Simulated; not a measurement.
# RbCaH₃: electron bands

RbCaH₃ (space group Pm3̄m, No. 221); a = 4.547 Å. These bands were taken from an LDA calculation with spin–orbit coupling by the program (a plane-wave cutoff of 420 eV and 4 × 4 × 4 k-points). Dots are the computed points. Zero is the top of the valence band.

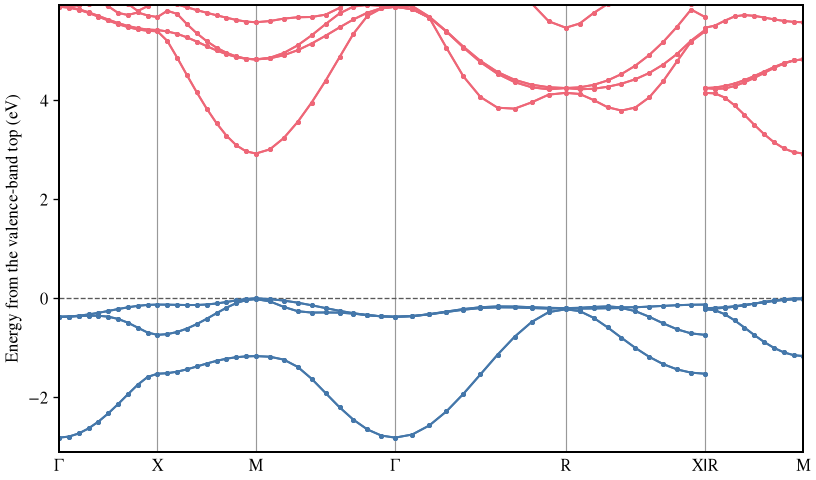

## Exercises

1. Where on the path does the valence band peak?
2. Where does the lowest empty state lie?
3. Is the gap on this path direct, and how large is it?

## Answers

1. At M.
2. At M.
3. Direct, 2.92 eV.

Gaps from LDA tend to fall short of measured ones, often by a third or more.

Run time: 6.3 s on 4 threads of Arm Neoverse V1, shared host (SCF and bands, LDA, spin-orbit, RbCaH3, 5 atoms, k-mesh 4×4×4, cutoff 420 eV).
